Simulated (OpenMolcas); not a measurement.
Single-point calculation of GeS (part 1 of 2)

System: GeS (germanium sulfide (GeS)).
Method: B2PLYP/aug-cc-pVDZ, RKS (OpenMolcas 26.06).

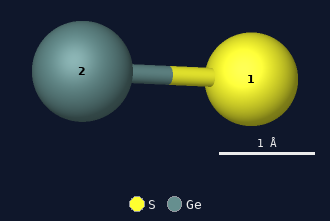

Figure 1. The structure as given in the input (ball-and-stick view, seen at a tilt; atoms are numbered from 1 in the order of the input). Sticks mark near contacts. Bond lengths as drawn: Ge–S 2.01 Å.

Input
```
>>> EXPORT MOLCAS_PRINT=2

&GATEWAY
 BASLIB
 $CurrDir
 COORD
 2
 angstrom
 S        0.000000       0.000000       0.000000
 Ge       0.000000       0.000000       2.012086
 BASIS
 aug-cc-pVDZ
 GROUP
 NoSym

&SEWARD
 GRIDINPUT
 Grid=UltraFine
 End of Grid

&SCF
 KSDFT
 B2PLYP_SCF
 THRESHOLDS
 1e-10 1e-07 1e-07 1e-05
 PRORBITALS
 1 2

&MBPT2
 FROZEN
 14
```

Launched with:
```bash
export MOLCAS_MEM=1860
pymolcas test.input > test.log
```

The program's output
```
--- Start Module: gateway ---

                                              &GATEWAY

                       available to each process: 1.9 GB of memory, 1 thread

 Basis Set     1 Label: S.AUG-CC-PVDZ
 Basis set is read from library:.
 basistype.tbl is not found

 Basis Set     2 Label: GE.AUG-CC-PVDZ
 Basis set is read from library:.
 basistype.tbl is not found

++    Symmetry information:
      ---------------------

                    Character Table for C1

                             E
                    a        1  x, y, xy, Rz, z, xz, Ry, yz, Rx, I
--

++    Basis set information:
      ----------------------

      Basis set label: S.AUG-CC-PVDZ.........

      Electronic valence basis set:
      ------------------
      Associated Effective Charge  16.000000 au
      Associated Actual Charge     16.000000 au
      Nuclear Model: Point charge

      Shell  nPrim  nBasis  Cartesian Spherical Contaminant
         s      13       5        X
         p       9       4        X
         d       2       2                 X

      Basis set label: GE.AUG-CC-PVDZ.........

      Electronic valence basis set:
      ------------------
      Associated Effective Charge  32.000000 au
      Associated Actual Charge     32.000000 au
      Nuclear Model: Point charge

      Shell  nPrim  nBasis  Cartesian Spherical Contaminant
         s      15       6        X
         p      12       5        X
         d       7       3                 X
--

++    Molecular structure info:
      -------------------------

                    ************************************************
                    **** Cartesian Coordinates / bohr, angstrom ****
                    ************************************************

     Center  Label                x              y              z                     x              y              z
        1      S1               0.000000       0.000000       0.000000              0.000000       0.000000       0.000000
        2      GE2              0.000000       0.000000       3.802291              0.000000       0.000000       2.012086
--

            Nuclear Potential Energy            134.65564186 au

--- Stop Module: gateway /rc=_RC_ALL_IS_WELL_ ---

--- Start Module: seward ---

                                              &SEWARD

                       available to each process: 1.9 GB of memory, 1 thread

               SEWARD will generate:
                  Multipole Moment integrals up to order  2
                  Kinetic Energy integrals
                  Nuclear Attraction integrals (point charge)
                  One-Electron Hamiltonian integrals
                  Velocity integrals
                  Orbital angular momentum around (  0.0000   0.0000   2.6543 )
                  Velocity quadrupole around (  0.0000   0.0000   2.6543 )
                  Two-Electron Repulsion integrals

                   Integrals are discarded if absolute value <: 1.00E-14
                   Integral cutoff threshold is set to       <: 1.00E-16

            Nuclear Potential Energy            134.65564186 au

      Basis set specifications :
      Symmetry species         a
      Basis functions           63

--- Stop Module: seward /rc=_RC_ALL_IS_WELL_ ---
--- Module seward spent 1 second ---

--- Start Module: scf ---

                                                &SCF

                       available to each process: 1.9 GB of memory, 1 thread

 ###############################################################################
 ###     Minimized-density-differences option turned off!                    ###
 ###############################################################################
++    Input section:
      --------------

      Header of the integral files:

      Cartesian coordinates in angstrom:
      -----------------------------------------------------
      No.  Label        X            Y            Z
      -----------------------------------------------------
       1   S1         0.00000000   0.00000000   0.00000000
       2   GE2        0.00000000   0.00000000   2.01208600
      -----------------------------------------------------
      Nuclear repulsion energy =  134.65564186
--

++    Orbital specifications:
      -----------------------

      Symmetry species               1
                                     a
      Frozen orbitals                0
      Occupied orbitals             24
      Secondary orbitals            39
      Deleted orbitals               0
      Total number of orbitals      63
      Number of basis functions     63
--

      Molecular charge                           0.000

      Numerical integration parameters
      --------------------------------
      Radial quadrature type:                         MHL
      Size of radial grid:                            99
      Lebedev angular grid:                           41
      Angular grid pruned with the crowding factor:  1.00E+10
                                 and fading factor:  1.00E+01
      Screening threshold for integral computation:   1.00E-11
      Radial quadrature accuracy:                     1.00E-25
      Maximum batch size:                             128
      AO values are stored on disk
      The same grid will be used for all iterations.

      DFT functional specifications
      -----------------------------
      Using Libxc version: 6.2.2
      Please cite the following reference:
      S. Lehtola, C. Steigemann, M. J.T. Oliveira, and M. A.L. Marques.,  SoftwareX 7, 1–5 (2018) doi:10.1016/j.softx.2017.11.002

      * Becke 88
        - A. D. Becke.,  Phys. Rev. A 38, 3098 (1988) doi:10.1103/PhysRevA.38.3098
      * Lee, Yang & Parr
        - C. Lee, W. Yang, and R. G. Parr.,  Phys. Rev. B 37, 785 (1988) doi:10.1103/PhysRevB.37.785
        - B. Miehlich, A. Savin, H. Stoll, and H. Preuss.,  Chem. Phys. Lett. 157, 200 (1989) doi:10.1016/0009-2614(89)87234-3

++    Optimization specifications:
      ----------------------------

      SCF Algorithm: Conventional
      D(i)-D(i-1) density differences are used
      Number of density matrices in core                 5
      Maximum number of NDDO SCF iterations            400
      Maximum number of HF SCF iterations              400
      Threshold for SCF energy change             1.00E-10
      Threshold for density matrix                1.00E-07
      Threshold for Fock matrix                   1.00E-07
      Threshold for linear dependence             1.00E-09
      Threshold at which DIIS is turned on        1.50E-01
      Maximum depth in the DIIS procedure                5
      Maximum depth in the BFGS Hessian update          30
      Threshold at which QNR/C2DIIS is turned on  7.50E-02
      Threshold for Norm(delta) (QNR/C2DIIS)      1.00E-05
      All orbitals punched on: SCFORB
--

      Input vectors read from INPORB
      Orbital file label: *Guess orbitals

++ Convergence information
                                   B2PLYP_SCF iterations: Energy and convergence statistics

Iter     Tot. B2PLYP_SCF One-elec.       Two-elec.     Energy      Max Dij or  Max Fij      DNorm      TNorm      AccCon     Time
         Energy          Energy          Energy        Change      Delta Norm                                                in Sec.

 The total and one-electron energies are shifted by a value of      2000. a.u.

   1  -474.476199086 -1759.970582506  1150.838741565   0.00E+00    1.77E-01*   1.73E-01*    1.02E+01   2.97E+02   None         0.
   2  -474.536160891 -1764.554612565  1155.362809819  -6.00E-02*   2.56E-01*   4.31E-02*    2.89E+00   2.97E+02   EDIIS        0.
   3  -474.551250543 -1760.907687537  1151.700795139  -1.51E-02*   6.15E-02*   2.41E-02*    1.37E+00   2.97E+02   EDIIS        0.
   4  -474.580837945 -1761.862864988  1152.626385187  -2.96E-02*   1.51E-02*   6.76E-03*    4.41E-01   2.97E+02   c2DIIS       0.
   5  -474.583361416 -1762.287744010  1153.048740739  -2.52E-03*   1.70E-02*   2.73E-03*    1.71E-01   2.97E+02   QNRc2DIIS    0.
   6  -474.583397939 -1761.917871760  1152.678831965  -3.65E-05*   9.80E-03*   3.05E-03*    1.12E-01   2.97E+02   QNRc2DIIS    0.
   7  -474.583537358 -1761.996852616  1152.757673402  -1.39E-04*   2.39E-03*   7.07E-04*    5.34E-02   2.97E+02   QNRc2DIIS    0.
   8  -474.583548840 -1762.053708446  1152.814517750  -1.15E-05*   3.55E-04*   4.70E-05*    1.68E-02   2.97E+02   QNRc2DIIS    0.
   9  -474.583548927 -1762.049231218  1152.810040436  -8.67E-08*   3.18E-05*   9.52E-06*    2.57E-03   2.97E+02   QNRc2DIIS    0.
  10  -474.583548928 -1762.050191820  1152.811001037  -1.23E-09*   5.16E-06    2.26E-06*    3.08E-04   2.97E+02   QNRc2DIIS    0.
  11  -474.583548928 -1762.050058061  1152.810867278  -6.87E-11    1.29E-06    2.27E-07*    5.63E-05   2.97E+02   QNRc2DIIS    0.
  12  -474.583548928 -1762.050053571  1152.810862787   1.36E-12*   1.41E-07    2.94E-08     9.90E-06   2.97E+02   QNRc2DIIS    0.
  13  -474.583548928 -1762.050053708  1152.810862924  -4.55E-12    2.15E-08    4.47E-09     1.06E-06   2.97E+02   QNRc2DIIS    0.

       Convergence after  13 Iterations
--

 *****************************************************************************************************************************
 *                                             SCF/KS-DFT Program, Final results                                             *
 *                                                       Final Results                                                       *
 *****************************************************************************************************************************

::    Total KS-DFT energy                           -2474.5835489281
      One-electron energy                           -3762.0500537080
      Two-electron energy                            1152.8108629244
      Nuclear repulsion energy                        134.6556418555
      Kinetic energy (interpolated)                  2471.2922373379
      Virial theorem                                    1.0013318180
      Total spin, S(S+1)                                0.0000000000
      Total spin, S                                     0.0000000000
      Max non-diagonal density matrix element           0.0000000152
      Max non-diagonal Fock matrix element              0.0000000009

      All orbitals with orbital energies smaller than  E(LUMO)+0.5 are printed

++    Molecular orbitals:
      -------------------

      Title: RKS-DFT orbitals

      Molecular orbitals for symmetry species 1: a
```

Time and hardware: the OpenMolcas run behind this (2 atoms in its input) took 7.2 s of wall time on one thread of Arm Neoverse V1. The host was shared with other jobs, which can slow a run.
